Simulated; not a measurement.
**Run report: SiNH$_{7}$Cl$_{2}$O, geometry relaxation (part 1 of 2)**

System: SiNH$_{7}$Cl$_{2}$O.
Method: RKS PBE0-D4/def2-SVP.

The input holds or restrains some coordinates. Forces given for the steps count only the free coordinates. Figures and captions count atoms from 1; the log counts them from 0 in places.

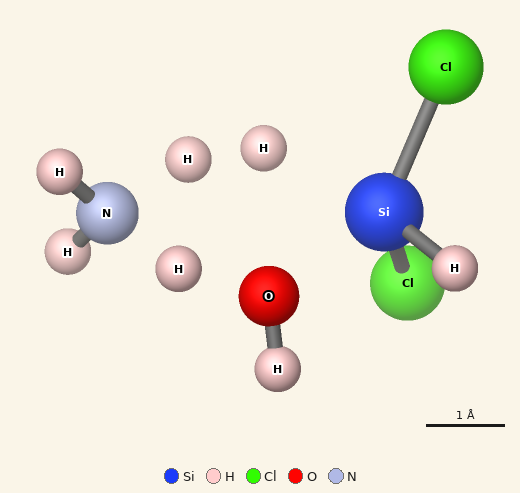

Fig. 1: The starting structure (ball-and-stick view, seen at a tilt).

**Results in brief**

| quantity | value |
| --- | --- |
| outcome | converged under the restraints of the input |
| total energy | −36546.6339 eV |
| mean-field energy | −36546.3763 eV |
| dispersion energy | −0.2576 eV |
| SCF solution under orbital rotations | stable |
| largest force (length of the vector) at the end, held atoms and coordinates included | 2.604 eV/Å |
| dipole moment | 4.10 D |
| hardware | 8 threads of Arm Neoverse V2, 23 GiB of memory available, shared host |
| wall time | 17 s (CPU time 98 s) |
| peak memory | 0.3 GiB |

**Input**
```yaml
crystal:
  periodic: [false, false, false]
  atoms:
    - {symbol: Si, position_ang: [-0.862800, 1.315300, 0.428400]}
    - {symbol: H, position_ang: [-0.879900, -0.551600, 0.573500]}
    - {symbol: Cl, position_ang: [-2.128000, 1.251500, -1.164900]}
    - {symbol: Cl, position_ang: [-1.693700, 1.394700, 2.303800]}
    - {symbol: H, position_ang: [-0.357200, 2.692400, 0.377300]}
    - {symbol: H, position_ang: [1.141900, -0.472000, -0.395600]}
    - {symbol: O, position_ang: [0.992800, 0.795900, -0.317500]}
    - {symbol: H, position_ang: [-0.301100, -1.304800, 0.310700]}
    - {symbol: N, position_ang: [0.830900, -1.763800, -0.241700]}
    - {symbol: H, position_ang: [1.149800, 1.191200, -1.173800]}
    - {symbol: H, position_ang: [1.423800, -2.270200, 0.395500]}
    - {symbol: H, position_ang: [0.683500, -2.278700, -1.095700]}
basis:
  gaussian: {orbitals: def2-SVP}
hamiltonian: {xc: pbe0, dispersion: d4}
relax: {f_tol: 0.04, max_steps: 150, escape_saddle: false, constraints: [{distance: [0, 6]}, {distance: [5, 8]}, {distance: [1, 7]}, {distance: [0, 1]}, {distance: [5, 6]}, {distance: [7, 8]}]}
```

Launched with:
```bash
dft run in.yaml --threads 8 --pin off --events-out ev --progress --plain --max-ram 19148MiB
```

**The program's output**
```
Functional definition: PBE0
  name "PBE0"
  cite "Adamo & Barone, J. Chem. Phys. 110, 6158 (1999) doi:10.1063/1.478522"
  cite "Perdew, Burke & Ernzerhof, Phys. Rev. Lett. 77, 3865 (1996) doi:10.1103/PhysRevLett.77.3865"
  parent pbe
  parameter a = 0.25
  parameter kappa = 0.804
  parameter beta = 0.06672455060314922
  exchange = (1 - a)*pbe_x(kappa = kappa, mu = beta*pi^2/3) + a*exact_x
  correlation = pbe_c(beta = beta)
1201 factors; integrals over basis functions are off by at most 5.3e-4 eV
mean field evaluation 1: about -36539.6211 eV, gradient 5.9e1 eV
mean field evaluation 2: about -36528.5459 eV, gradient 9.0e1 eV
mean field evaluation 4: about -36546.1677 eV, gradient 2.3e0 eV
mean field evaluation 8: about -36546.1944 eV, gradient 7.6e-2 eV
mean field evaluation 16: about -36546.1944 eV, gradient 1.4e-5 eV
mean field -36546.19441217 eV, -1343.0478727471 hartree, gradient 1.4e-5 eV, S^2 0.000000; 0 other end points of the search recorded, 0 dependent functions left out
the calculation of the forces begins
reference -36546.19443884 eV, -1343.0478737270 hartree; 35, 35 occupied and 82, 82 virtual orbitals, 1201 factors
relax step   1: F+E_penalty+E_count = -36546.44486665 eV  Δ(F+E_penalty+E_count) = +0.000e0 eV  max|allowed force component| = 6.246e-1 eV/Å  Δτ_max = 0.0000 Å  (27 SCF iters, accepted)
  distance Si 0 - O 6 held at 2.066251 Å   reaction = +2.1744e0 eV/Å
  distance H 5 - N 8 held at 1.337592 Å   reaction = +2.2017e0 eV/Å
  distance H 1 - H 7 held at 0.985588 Å   reaction = -8.2150e-1 eV/Å
  distance Si 0 - H 1 held at 1.872608 Å   reaction = +1.2356e0 eV/Å
  distance H 5 - O 6 held at 1.279023 Å   reaction = +1.4683e0 eV/Å
  distance H 7 - N 8 held at 1.340616 Å   reaction = +1.7420e0 eV/Å
these checks for a lower state are left out or cut short: starts, cluster_reference, orbital_swaps, neighbouring_geometries, increment
1201 factors; integrals over basis functions are off by at most 6.0e-4 eV
mean field -36546.26896265 eV, -1343.0506124266 hartree, gradient 1.8e-5 eV, S^2 0.000000; 0 other end points of the search recorded, 0 dependent functions left out
[... from here on the field's lines of each further geometry are left out, up to the last ...]
relax step   2: F+E_penalty+E_count = -36546.51810306 eV  Δ(F+E_penalty+E_count) = -7.324e-2 eV  max|allowed force component| = 3.366e-1 eV/Å  Δτ_max = 0.1609 Å  (29 SCF iters, accepted)
relax step   3: F+E_penalty+E_count = -36546.56270696 eV  Δ(F+E_penalty+E_count) = -4.460e-2 eV  max|allowed force component| = 1.699e-1 eV/Å  Δτ_max = 0.0843 Å  (26 SCF iters, accepted)
relax step   4: F+E_penalty+E_count = -36546.58532361 eV  Δ(F+E_penalty+E_count) = -2.262e-2 eV  max|allowed force component| = 9.359e-2 eV/Å  Δτ_max = 0.1312 Å  (26 SCF iters, accepted)
relax step   5: F+E_penalty+E_count = -36546.58581937 eV  Δ(F+E_penalty+E_count) = -4.958e-4 eV  max|allowed force component| = 8.256e-1 eV/Å  Δτ_max = 0.1920 Å  (29 SCF iters, accepted)
relax step   6: F+E_penalty+E_count = -36546.61280481 eV  Δ(F+E_penalty+E_count) = -2.699e-2 eV  max|allowed force component| = 8.161e-2 eV/Å  Δτ_max = 0.0776 Å  (26 SCF iters, accepted)
relax step   7: F+E_penalty+E_count = -36546.61744922 eV  Δ(F+E_penalty+E_count) = -4.644e-3 eV  max|allowed force component| = 1.689e-1 eV/Å  Δτ_max = 0.0714 Å  (26 SCF iters, accepted)
relax step   8: F+E_penalty+E_count = -36546.62258767 eV  Δ(F+E_penalty+E_count) = -5.138e-3 eV  max|allowed force component| = 1.497e-1 eV/Å  Δτ_max = 0.0975 Å  (26 SCF iters, accepted)
relax step   9: F+E_penalty+E_count = -36546.62665657 eV  Δ(F+E_penalty+E_count) = -4.069e-3 eV  max|allowed force component| = 1.625e-1 eV/Å  Δτ_max = 0.0809 Å  (26 SCF iters, accepted)
relax step  10: F+E_penalty+E_count = -36546.62671809 eV  Δ(F+E_penalty+E_count) = -6.153e-5 eV  max|allowed force component| = 2.564e-1 eV/Å  Δτ_max = 0.0928 Å  (26 SCF iters, accepted)
relax step  11: F+E_penalty+E_count = -36546.63170159 eV  Δ(F+E_penalty+E_count) = -4.984e-3 eV  max|allowed force component| = 1.772e-1 eV/Å  Δτ_max = 0.0252 Å  (27 SCF iters, accepted)
relax step  12: F+E_penalty+E_count = -36546.63328972 eV  Δ(F+E_penalty+E_count) = -1.588e-3 eV  max|allowed force component| = 7.518e-2 eV/Å  Δτ_max = 0.0168 Å  (25 SCF iters, accepted)
the calculation of the forces begins
reference -36546.37634318 eV, -1343.0545585882 hartree; 35, 35 occupied and 82, 82 virtual orbitals, 1202 factors
relax step  13: F+E_penalty+E_count = -36546.63388174 eV  Δ(F+E_penalty+E_count) = -5.920e-4 eV  max|allowed force component| = 2.822e-2 eV/Å  Δτ_max = 0.0160 Å  (27 SCF iters, accepted)
  distance Si 0 - O 6 held at 2.066251 Å   reaction = +1.9622e0 eV/Å
  distance H 5 - N 8 held at 1.337592 Å   reaction = +1.8653e0 eV/Å
  distance H 1 - H 7 held at 0.985588 Å   reaction = -8.5747e-1 eV/Å
  distance Si 0 - H 1 held at 1.872608 Å   reaction = +1.3231e0 eV/Å
  distance H 5 - O 6 held at 1.279023 Å   reaction = +7.3104e-1 eV/Å
  distance H 7 - N 8 held at 1.340616 Å   reaction = +1.4611e0 eV/Å
1202 factors; integrals over basis functions are off by at most 5.3e-4 eV
mean field evaluation 96: about -36546.3763 eV, gradient 2.8e-4 eV
```

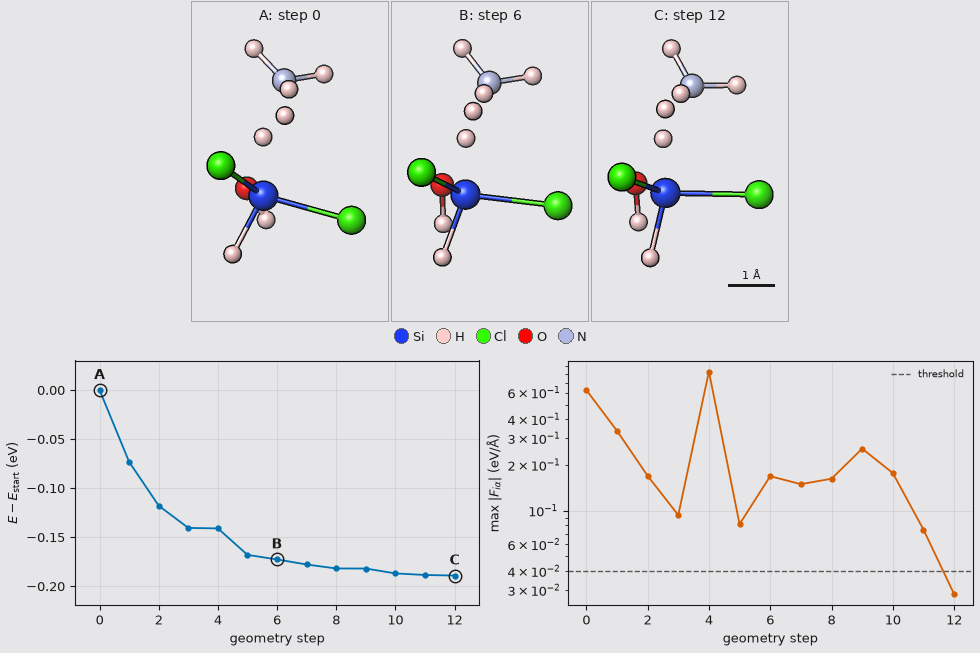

Fig. 2: Frames of the restrained relaxation (ball-and-stick view, seen at an oblique angle) above the curves, on which the letters mark them (the first geometry is step 0 here and step 1 in the log).

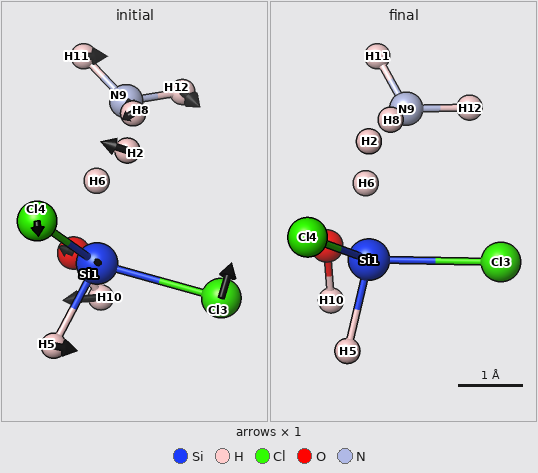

Fig. 3: Before (left) and after (right) the restrained relaxation, at one scale (ball-and-stick view, seen at an oblique angle). The black arrows give the displacements, at true length. The largest moves after the best rigid fit, 0.62 Å, are those of Cl3 and H10. Largest moves by element: H 0.62 Å, Cl 0.62 Å, O 0.27 Å, N 0.21 Å, Si 0.10 Å. Among the contacts that change: Si1–Cl3 2.036 → 2.078 Å, Si1–Cl4 2.053 → 2.083 Å, Si1–H5 1.468 → 1.486 Å, N9–H11 1.007 → 1.017 Å. After 12 geometry steps the energy has fallen by 0.189 eV. Largest force component: 0.62 eV/Å at the start, 0.028 eV/Å at the end. (Atoms are counted from 1 in the order of the input.)

```
mean field -36546.37631623 eV, -1343.0545575979 hartree, gradient 7.3e-5 eV, S^2 0.000000; 1 other end points of the search recorded, 0 dependent functions left out
the calculation of the forces begins
reference -36546.37634318 eV, -1343.0545585882 hartree; 35, 35 occupied and 82, 82 virtual orbitals, 1202 factors
Total energy: -36546.63390869 eV, -1343.0640239462 hartree
Atom 0 at    -0.839233     1.231049     0.384521 Å, force     1.980888    -1.689970    -0.030564 eV/Å
Atom 1 at    -0.683815    -0.533311     0.992419 Å, force    -0.538078     1.789588     0.087972 eV/Å
Atom 2 at    -2.094250     0.634111    -1.159888 Å, force    -0.009737    -0.006625    -0.002239 eV/Å
Atom 3 at    -1.743826     1.638345     2.216446 Å, force    -0.000493     0.000714    -0.008958 eV/Å
Atom 4 at    -0.496213     2.622639    -0.008394 Å, force    -0.017281     0.028223     0.017305 eV/Å
Atom 5 at     1.182891    -0.451174    -0.439693 Å, force    -0.678154    -1.047060     0.245940 eV/Å
Atom 6 at     1.121686     0.774774    -0.080241 Å, force    -1.807602    -0.273991     0.259097 eV/Å
Atom 7 at    -0.193962    -1.158731     0.409087 Å, force     1.421091    -1.139092    -1.386792 eV/Å
Atom 8 at     0.717642    -1.704852    -0.408215 Å, force    -0.357582     2.350679     0.837689 eV/Å
Atom 9 at     1.448210     1.439750    -0.699717 Å, force     0.005825     0.005205    -0.016073 eV/Å
Atom 10 at     1.283588    -2.414824     0.049909 Å, force     0.019541    -0.016535     0.024323 eV/Å
Atom 11 at     0.297282    -2.077876    -1.256235 Å, force    -0.018416    -0.001135    -0.027700 eV/Å
Dipole moment:     0.613484    -0.411157    -0.429377 e Å
```

**Trajectory as extended XYZ (Å, eV, eV/Å), 13 frames, from step=1 to step=13**
```
12
Properties=species:S:1:pos:R:3:forces:R:3 step=1 energy=-36546.44487
Si   -0.8628    1.3153    0.4284    2.1887  -1.8369  -0.8495
H    -0.8799   -0.5516    0.5735   -0.6972   1.8436   0.4538
Cl   -2.1280    1.2515   -1.1649   -0.6246  -0.0498  -0.5545
Cl   -1.6937    1.3947    2.3038   -0.2700  -0.0854   0.5379
H    -0.3572    2.6924    0.3773    0.1320   0.3157   0.0381
H     1.1419   -0.4720   -0.3956   -0.6235  -0.7630   0.2642
O     0.9928    0.7959   -0.3175   -1.3066  -0.9828   1.1124
H    -0.3011   -1.3048    0.3107    2.0648  -0.8347  -1.0255
N     0.8309   -1.7638   -0.2417   -1.0010   2.6611   0.4364
H     1.1498    1.1912   -1.1738   -0.0029   0.4351  -0.4001
H     1.4238   -2.2702    0.3955    0.2305  -0.3658   0.3166
H     0.6835   -2.2787   -1.0957   -0.0901  -0.3372  -0.3298
12
Properties=species:S:1:pos:R:3:forces:R:3 step=2 energy=-36546.51810
Si   -0.8625    1.2928    0.3629    1.7066  -1.4783  -0.2193
H    -0.8661   -0.5427    0.7336   -0.4020   1.6732  -0.2573
Cl   -2.2291    1.2329   -1.2086    0.2301  -0.1329   0.1943
Cl   -1.7151    1.3160    2.2660   -0.1535   0.2411   0.1850
H    -0.3491    2.6976    0.3501   -0.1397  -0.1658  -0.0931
H     1.1672   -0.4812   -0.4293   -0.4863  -0.9435   0.2820
O     1.0283    0.7833   -0.2964   -1.5722  -0.4846   0.2730
H    -0.2290   -1.1709    0.3202    1.5253  -1.2728  -0.8796
N     0.8258   -1.7631   -0.2578   -0.5245   2.2029   0.1397
H     1.2240    1.2595   -1.1170   -0.0150   0.0722   0.1738
H     1.4064   -2.3194    0.3740   -0.1730   0.1287  -0.0736
H     0.5993   -2.3050   -1.0978    0.0044   0.1599   0.2751
```
